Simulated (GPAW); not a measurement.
# How the form of the self-energy moves the gap of NaCuO2 (C2/m)

Aim: compare treatments of exchange, screening and correlation for the gap of NaCuO2 (C2/m).

Method: LDA and many-body steps on it, plane waves, in GPAW 26.7.0.

### Step 1. The structure

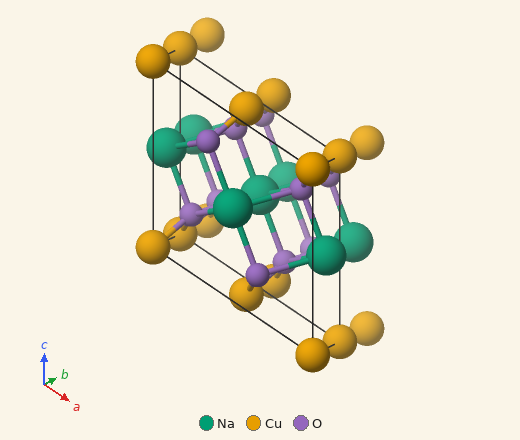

Start, viewed slightly off an axis; sodium teal, copper orange, oxygen purple. 1×2×1 cells are drawn. This picture shows the conventional cell, with its axes. Bonds to atoms that aren't drawn are left out. Some periodic images of atoms are drawn too.

Coordinates:

```cif
data_structure
_symmetry_space_group_name_H-M 'C2/m'
_symmetry_Int_Tables_number 12
_cell_length_a 6.3541
_cell_length_b 2.7480
_cell_length_c 6.1043
_cell_angle_alpha 90.000
_cell_angle_beta 120.755
_cell_angle_gamma 90.000
_cell_volume 91.60
loop_
_atom_site_label
_atom_site_type_symbol
_atom_site_symmetry_multiplicity
_atom_site_Wyckoff_symbol
_atom_site_fract_x
_atom_site_fract_y
_atom_site_fract_z
_atom_site_occupancy
Na1 Na 2 d 0.00000 0.50000 0.50000 1
Cu1 Cu 2 a 0.00000 0.00000 0.00000 1
O1 O 4 i 0.65500 0.00000 0.23000 1
```

The cell and positions come from the Crystallography Open Database and are kept as given unless a step says otherwise.

### Step 2. Empty states on the mesh, 4×4×2 mesh, 64 bands

This step: GPAW 26.7.0; DFT, LDA, plane waves, PAW.

The sums over transitions need many empty states on a uniform mesh; this step solves for them.

Contents of run.py:

```python
import json
import numpy as np
from gpaw.mpi import world
from gpaw import GPAW

calc = GPAW('gs.gpw').fixed_density(kpts={'size': (4, 4, 2), 'gamma': True},
    nbands=74,
    convergence={'bands': 64},
    txt='nscf.txt')
calc.write('full.gpw', mode='all')
res = {}
kpts = calc.get_ibz_k_points()
res['kpts'] = kpts
res['eigenvalues'] = [calc.get_eigenvalues(kpt=k) for k in range(len(kpts))]
res['n_electrons'] = calc.get_number_of_electrons()

if world.rank == 0:
    with open('result.json', 'w') as f:
        json.dump(res, f, default=lambda x: x.tolist())
```

Command:

```bash
$ mpirun -n 4 gpaw python run.py
```

Numbers of over 12 decimals in the logs are rounded to 6 here.

Output:

```text
Diagonalizing LCAO Hamiltonian
Converting LCAO to pw mode
convergence criteria:
- Maximum integral of absolute [eigenst]ate change: 4e-08 eV^2 / valence electron
maximum number of iterations: 100

SCF iterations
|iter     |     time |      energy | eigst |  dens |
|iter:   1|  |             | +3.82 |       |
|iter:   2|  |             | +2.49 |       |
|iter:   3|  |             | +1.15 |       |
[...]
|iter:  12|  |             | -6.44 |       |
|iter:  13|  |             | -7.00 |       |
|iter:  14|  |             | -7.47c|       |
SCF steps: 14
  __  _  _
 | _ |_)|_||  |
 |__||  | ||/\| - 26.7.0

Input parameters:
  mode=PW(ecut=600.0),
  convergence={'bands': 64},
  gpts=array([20, 20, 35]),
  kpts=MonkhorstPack(size=(4, 4, 2), gamma=True),
  maxiter=100,
  nbands=74,
  occupations=Occupations(name='fermi-dirac', width=0.001, fixmagmom=False),
  parallel={},
  xc=XC(name='LDA')
# Writing to full.gpw (mode='all')
  [... matrices ...]

timing:  # [seconds]
  Total: 0.030  # ━━━━━━━━━━━━━━━━━━━━━━━━━━━━━━━━━━━━━━━━━━━━━━━━━━━━━━━━━━━
```

It took 11 s on 4 MPI ranks of Arm Neoverse V2, shared host; peak memory 0.78 GiB; 44 s of CPU time.

This step gave:

```yaml
gap: 0.5186 eV
k_of_the_valence_top: 0, 0, 0.5
k_of_the_conduction_bottom: 0.25, 0, 0.5
least_direct_gap: 0.9934 eV
k_points_computed: 14
lowest_point_of_the_top_converged_band_above_the_valence_top: 54.7814 eV
```

On this mesh the gap is 0.519 eV.

### Step 3. G0W0, Godby-Needs plasmon pole

G0W0 replaces the xc potential by the self-energy, built once from these orbitals. Only a window of levels is corrected, while the sums run over the empty bands that the input names.

This step: G0W0 with a vertex from the rALDA kernel on LDA, plane waves, PAW.

Contents of run.py:

```python
import json
import numpy as np
from gpaw.mpi import world
from gpaw.response.g0w0 import G0W0

gw = G0W0('full.gpw',
    filename='gw',
    kpts=[0, 1, 5],
    bands=(13, 17),
    ecut=65,
    nbands=54,
    integrate_gamma='WS',
    ppa=True,
    xc='rALDA',
    fxc_mode=None,
    fxc_modes=['GWP', 'GWS', 'GWG'],
    do_GW_too=True)
gw.calculate()
res = {mode: {k: v for k, v in r.items() if k != 'sigma_eskwn'}
       for mode, r in gw.all_results.items()}

if world.rank == 0:
    with open('result.json', 'w') as f:
        json.dump(res, f, default=lambda x: x.tolist())
```

Command:

```bash
$ mpirun -n 4 gpaw python run.py
```

Output:

```text
Using integrator: PointIntegrator
FrequencyGridDescriptor(from 0.000+0.000j to 0.000+27.211j eV, 2 points)
Nonperiodic BCs:  [False False False]
Using integrator: PointIntegrator
FrequencyGridDescriptor(from 0.000+0.000j to 0.000+27.211j eV, 2 points)
Nonperiodic BCs:  [False False False]
  ___  _ _ _
 |   || | | |
 | | || | | |
 |__ ||_____|
 |___|

BZ k-points: Symmetries present (total): 4

  [... matrices ...]
32 k-points: 4 x 4 x 2 Monkhorst-Pack grid + [1/8,1/8,1/4]
14 k-points in the irreducible part of the Brillouin zone
       k-points in crystal coordinates                weights
   0:     0.00000000    0.00000000    0.00000000          1/32
   1:     0.00000000    0.00000000    0.50000000          1/32
   2:     0.25000000   -0.25000000    0.00000000          2/32
   3:     0.25000000   -0.25000000    0.50000000          2/32
   4:     0.25000000    0.00000000    0.00000000          4/32
   5:     0.25000000    0.00000000    0.50000000          4/32
   6:     0.25000000    0.25000000    0.00000000          2/32
   7:     0.25000000    0.25000000    0.50000000          2/32
   8:     0.50000000    0.00000000    0.00000000          2/32
   9:     0.50000000    0.00000000    0.50000000          2/32
          ...
  13:     0.50000000    0.50000000    0.50000000          1/32

Distributing spins, k-points and bands (1 x 3 x 4) over 4 processes
Number of blocks: 1

Quasi particle states:
k-points (IBZ indices): [0, 1, 5]
Band range: (13, 17)
  [... matrices ...]
Computational parameters:
Plane wave cut-off: 65 eV
Number of bands: 54
Coulomb cutoff: None
Broadening: 0.1 eV

fxc modes: GW, GWG, GWP, GWS
Kernel: rALDA
Using Godby-Needs plasmon-pole approximation:
  Fitting energy: i*E0, E0 = 1.000 Hartree
Summing all q:

Calculating screened Coulomb potential
No Coulomb truncation
FrequencyGridDescriptor(from 0.000+0.000j to 0.000+27.211j eV, 2 points)
Removing empty qpoint cache files...

Calculating chi0 body with:
    Ground state adapter containing:
    Number of spins: 1
    Number of kpoints: 32
    Number of irreducible kpoints: 14
    Number of completely occupied states: 15
    Number of partially occupied states: 15
    Occupied states memory: 3.204345703125 M / cpu

    Linear response parametrization:
    q_c: [0.0, 0.0, 0.0]
    Number of frequency points: 2
    Planewave cutoff: 65.0
    Number of bands: 54
    Number of planewaves: 57
    Broadening (eta): 1e-06
    comm.size: 4
    kncomm.size: 4
    blockcomm.size: 1

    Memory estimate of potentially large arrays:
        chi0_wGG: 0.099152 M / cpu
Integrating chi0 body.

Symmetries of q_c:
    Direct symmetries (Uq -> q): 4
    Indirect symmetries (TUq -> q): 0
In total 4 allowed symmetries.

  [... matrices ...]
14 groups of equivalent kpoints. 56.25% reduction.

Integral kind: response function
Integrating chi0 head and wings.

Symmetries of q_c:
    Direct symmetries (Uq -> q): 4
    Indirect symmetries (TUq -> q): 0
In total 4 allowed symmetries.

  [... matrices ...]
14 groups of equivalent kpoints. 56.25% reduction.

Integral kind: response function wings
Calculating rALDA kernel at 65.0 eV cutoff
q point 0 complete
q point 1 complete
q point 2 complete
q point 3 complete
q point 4 complete
q point 5 complete
[...]
q point 11 complete
q point 12 complete
q point 13 complete

[... the further q-points ...]

Results:
f:      Occupation numbers
eps:     KS-eigenvalues [eV]
vxc:     KS vxc [eV]
exx:     Exact exchange [eV]
sigma:   Self-energies [eV]
dsigma:  Self-energy derivatives
Z:       Renormalization factors
qp:      QP-energies [eV]

k-point 0 (0): (0.000, 0.000, 0.000)                GWP
band       f     eps     vxc     exx   sigma  dsigma       Z      qp
                                                                  GWP
  13   1.000   1.392 -21.129 -24.780   4.378  -0.382   0.724   1.917
  14   1.000   2.380 -27.708 -34.888   7.220  -0.408   0.710   2.409
  15   0.000   4.135 -29.949 -25.993  -1.617  -0.379   0.725   5.832
  16   0.000   6.354 -16.868 -12.244  -3.513  -0.244   0.804   7.247
                                                                  GWS
  13   1.000   1.392 -21.129 -24.780   4.027  -0.339   0.747   1.672
  14   1.000   2.380 -27.708 -34.888   6.503  -0.365   0.733   1.884
[...]
GWG
[...]
GW
[...]
k-point 1 (1): (0.000, 0.000, 0.500)                GWP
band       f     eps     vxc     exx   sigma  dsigma       Z      qp
                                                                  GWP
[...]
GWS
[...]
GWG
[...]
GW
[...]
k-point 2 (5): (0.250, 0.000, 0.500)                GWP
band       f     eps     vxc     exx   sigma  dsigma       Z      qp
                                                                  GWP
[...]
GWS
[...]
GWG
[...]
GW
[...]
14   1.000   1.967 -25.959 -32.909   6.669  -0.383   0.723   1.765
  15   0.000   2.961 -30.047 -26.250  -1.674  -0.356   0.738   4.527
  16   0.000   8.808 -16.896 -11.531  -3.812  -0.274   0.785  10.027
```

The job ended after 40 s (4 MPI ranks; peak memory 1.9 GiB; 2.6 min of CPU time).

This step gave:

* gap with the vertex in the polarisability: 2.019 eV
* gap with the vertex in the self-energy: 2.595 eV
* gap with the vertex in both: 2.305 eV
* G0W0 gap on the points computed: 2.338 eV
* least direct G0W0 gap on the computed points: 2.762 eV
* Z at the valence top: 0.7251
* Z at the conduction bottom: 0.7377
* starting gap on the mesh: 0.5186 eV
* k of the valence top: 0, 0, 0.5
* k of the conduction bottom: 0.25, 0, 0.5

The gap on the mesh goes from 0.52 eV to 2.34 eV, a correction of +1.82 eV.

### Step 4. G0W0 with rALDA vertex

Changes to run.py since step 3:

```diff
@@ -9,4 +9,4 @@
     bands=(13, 17),
-    ecut=65,
-    nbands=54,
+    ecut=39,
+    nbands=25,
     integrate_gamma='WS',
@@ -14,5 +14,3 @@
     xc='rALDA',
-    fxc_mode=None,
-    fxc_modes=['GWP', 'GWS', 'GWG'],
-    do_GW_too=True)
+    fxc_mode='GWG')
 gw.calculate()
```

Command:

```bash
$ mpirun -n 4 gpaw python run.py
```

Output:

```text
Using integrator: PointIntegrator
FrequencyGridDescriptor(from 0.000+0.000j to 0.000+27.211j eV, 2 points)
Nonperiodic BCs:  [False False False]
Using integrator: PointIntegrator
FrequencyGridDescriptor(from 0.000+0.000j to 0.000+27.211j eV, 2 points)
Nonperiodic BCs:  [False False False]
  ___  _ _ _
 |   || | | |
 | | || | | |
 |__ ||_____|
 |___|

BZ k-points: Symmetries present (total): 4

  [... matrices ...]
32 k-points: 4 x 4 x 2 Monkhorst-Pack grid + [1/8,1/8,1/4]
14 k-points in the irreducible part of the Brillouin zone
       k-points in crystal coordinates                weights
   0:     0.00000000    0.00000000    0.00000000          1/32
   1:     0.00000000    0.00000000    0.50000000          1/32
   2:     0.25000000   -0.25000000    0.00000000          2/32
[...]
9:     0.50000000    0.00000000    0.50000000          2/32
          ...
  13:     0.50000000    0.50000000    0.50000000          1/32

Distributing spins, k-points and bands (1 x 3 x 4) over 4 processes
Number of blocks: 1

Quasi particle states:
k-points (IBZ indices): [0, 1, 5]
Band range: (13, 17)
  [... matrices ...]
Computational parameters:
Plane wave cut-off: 39 eV
Number of bands: 25
Coulomb cutoff: None
Broadening: 0.1 eV

fxc modes: GWG
Kernel: rALDA
Using Godby-Needs plasmon-pole approximation:
  Fitting energy: i*E0, E0 = 1.000 Hartree
Summing all q:

Calculating screened Coulomb potential
No Coulomb truncation
FrequencyGridDescriptor(from 0.000+0.000j to 0.000+27.211j eV, 2 points)
Removing empty qpoint cache files...

Calculating chi0 body with:
    Ground state adapter containing:
    Number of spins: 1
    Number of kpoints: 32
    Number of irreducible kpoints: 14
    Number of completely occupied states: 15
[...]
Number of bands: 25
    Number of planewaves: 31
    Broadening (eta): 1e-06
    comm.size: 4
    kncomm.size: 4
    blockcomm.size: 1

    Memory estimate of potentially large arrays:
        chi0_wGG: 0.029327 M / cpu
Integrating chi0 body.

Symmetries of q_c:
    Direct symmetries (Uq -> q): 4
    Indirect symmetries (TUq -> q): 0
In total 4 allowed symmetries.

  [... matrices ...]
14 groups of equivalent kpoints. 56.25% reduction.

Integral kind: response function
Integrating chi0 head and wings.

Symmetries of q_c:
    Direct symmetries (Uq -> q): 4
    Indirect symmetries (TUq -> q): 0
In total 4 allowed symmetries.

  [... matrices ...]
14 groups of equivalent kpoints. 56.25% reduction.

Integral kind: response function wings
Calculating rALDA kernel at 39.0 eV cutoff
q point 0 complete
q point 1 complete
q point 2 complete
[...]
q point 12 complete
q point 13 complete

[... the further q-points ...]

Results:
f:      Occupation numbers
eps:     KS-eigenvalues [eV]
vxc:     KS vxc [eV]
exx:     Exact exchange [eV]
sigma:   Self-energies [eV]
dsigma:  Self-energy derivatives
Z:       Renormalization factors
qp:      QP-energies [eV]

k-point 0 (0): (0.000, 0.000, 0.000)                GWG
band       f     eps     vxc     exx   sigma  dsigma       Z      qp
                                                                  GWG
  13   1.000   1.392 -21.129 -24.780   4.238  -0.392   0.719   1.813
  14   1.000   2.380 -27.708 -34.888   6.305  -0.420   0.704   1.764
  15   0.000   4.135 -29.949 -25.993  -1.579  -0.404   0.712   5.828
[...]
k-point 1 (1): (0.000, 0.000, 0.500)                GWG
band       f     eps     vxc     exx   sigma  dsigma       Z      qp
                                                                  GWG
[...]
k-point 2 (5): (0.250, 0.000, 0.500)                GWG
band       f     eps     vxc     exx   sigma  dsigma       Z      qp
                                                                  GWG
[...]
15   0.000   2.961 -30.047 -26.250  -1.620  -0.383   0.723   4.535
  16   0.000   8.808 -16.896 -11.531  -3.300  -0.267   0.789  10.438
```

It took 13 s on 4 MPI ranks; peak memory 1.5 GiB.

This step gave:

```yaml
quasiparticle_gap_on_the_points_computed: 2.712 eV
least_direct_quasiparticle_gap_on_the_computed_points: 3.041 eV
z_at_the_valence_top: 0.7052
z_at_the_conduction_bottom: 0.7233
starting_gap_on_the_mesh: 0.5186 eV
k_of_the_valence_top: 0, 0, 0.5
k_of_the_conduction_bottom: 0.25, 0, 0.5
```

Against G0W0 in GPAW (4×4×2 mesh, 54 bands, screening to 65 eV, Godby-Needs plasmon pole), the gap moves by +0.374 eV.

### Step 5. Side by side

Times are wall times on 4 MPI ranks of Arm Neoverse V2, shared host, good to a factor of about two.

| run | mesh | bands | screening cutoff (eV) | DFT gap (eV) | gap on the mesh (eV) | direct (eV) | time |
| --- | --- | --- | --- | --- | --- | --- | --- |
| G0W0, Godby-Needs plasmon pole | 4×4×2 | 54 | 65 | 0.519 | 2.338 | 2.762 | 40 s |
| G0W0 with rALDA vertex | 4×4×2 | 25 | 39 | 0.519 | 2.712 | 3.041 | 13 s |

### Step 6. What came out

- G0W0, Godby-Needs plasmon pole: 2.338 eV
- G0W0 with rALDA vertex: 2.712 eV
- known limits: not at the basis limit; d shell near the gap, gap tends to lie low; coarse k mesh

What this shows: G0W0 with rALDA vertex: +0.374 eV against G0W0, Godby-Needs plasmon pole, at other bands or cutoff, so not like for like. With the rALDA kernel as a vertex the gap is 2.02 eV (in the polarisability), 2.60 eV (in the self-energy) and 2.30 eV (in both), against 2.34 eV without. Bands and cutoff are finite, so the gap is not at the basis limit. The miss can reach some tenths of an eV and take either sign; the mesh is an error of its own. These stock PAW sets were not made for GW. In the G0W0 runs levels were corrected at 3 k points alone, so a gap called «on the mesh» is the least over those, and an edge elsewhere would be missed. The 4×4×2 mesh is coarse for this cell, which bears on the long-range parts of exchange and screening. Mesh or cutoff lie under what a gap needs, so these runs test behaviour and cost; their gaps are not to be quoted. A d shell, filled or nearly so, lies near the gap. One-shot GW converges very slowly in bands there, not always from below, and on a semilocal start the gap tends to come out low; starts rich in exact exchange can overshoot instead.

[Paths, hosts, dates, memory and timing lines, banners, echoed tables and standing remarks are left out of the program output.]

[Logs are printed without paths, hosts, clocks, repeated set-up lines and the standing remarks that a program may print on its own settings, such as how far it seeks lower states.]

[Runs of the session that timed out or met a known fault of the program may be left out.]

[Hosts, paths, dates, database ids (printed as entryN), source tags and the programs' standing remarks are cut or masked in the printed files.]
